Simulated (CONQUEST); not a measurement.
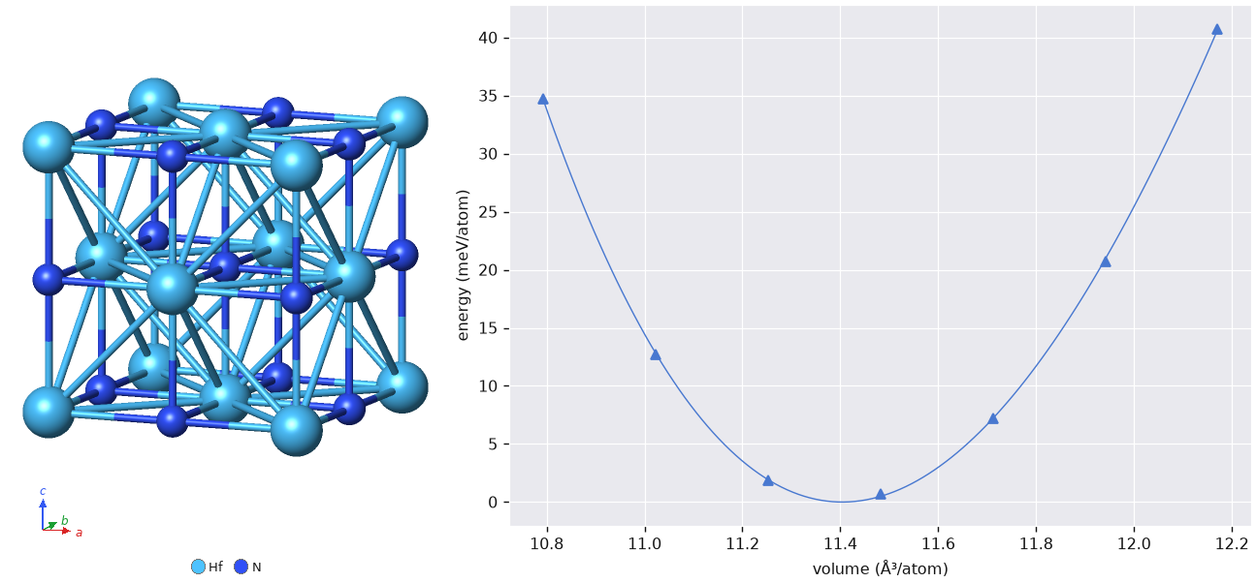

The plot gives the computed energy against volume for HfN, space group Fm-3m (No. 225). The conventional cell is drawn beside the plot.

The given structure:
```cif
data_structure
_symmetry_space_group_name_H-M 'P 1'
_symmetry_Int_Tables_number 1
_cell_length_a 3.1905
_cell_length_b 3.1905
_cell_length_c 4.5120
_cell_angle_alpha 90.000
_cell_angle_beta 90.000
_cell_angle_gamma 90.000
_cell_volume 45.93
loop_
_atom_site_label
_atom_site_type_symbol
_atom_site_fract_x
_atom_site_fract_y
_atom_site_fract_z
_atom_site_occupancy
Hf1 Hf 0.00000 0.00000 0.00000 1
Hf2 Hf 0.50000 0.50000 0.50000 1
N1 N 0.00000 0.00000 0.50000 1
N2 N 0.50000 0.50000 0.00000 1
```

Method: DFT in numerical atomic orbitals with pseudopotentials, no spin polarisation; energies at scaled volumes of the given cell, shape and fractions fixed, counted from the fit's minimum, third-order Birch-Murnaghan fit (CONQUEST 1.3). Level: PBEsol.

```json
{"setting": "k mesh", "value": "8×8×6"}
{"setting": "occupations", "value": "Fermi–Dirac"}
{"setting": "smearing width", "value": "0.05 eV"}
{"setting": "potentials", "value": "PseudoDojo NC PBEsol"}
{"setting": "program settings", "value": "basis DZP, grid points 36,36,48"}
```

This calculation gives: equilibrium volume 11.40 Å³/atom and bulk modulus 296 GPa.

Now Hf is replaced by Y on all its sites, which gives YN in the same structure. What happens?

The equilibrium volume rises from 11.40 to 14.39 Å³/atom (+26 %) and the bulk modulus falls from 296 to 171 GPa (−42 %).

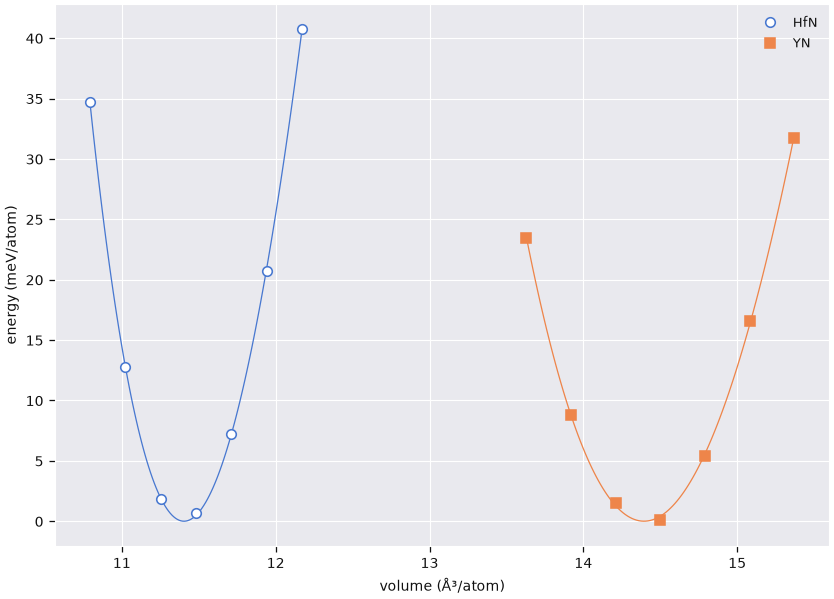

The two results together.

V0 and the bulk modulus come from third-order Birch–Murnaghan fits.

Cost: of two timed runs behind this (PBEsol equation of state), the shorter took 31 min of wall time and the longer 35 min, on one thread of AMD EPYC 7R43 (Zen 3) or Intel Xeon Platinum 8259CL (Skylake/Cascade Lake). The hosts were shared, so the times are rough.
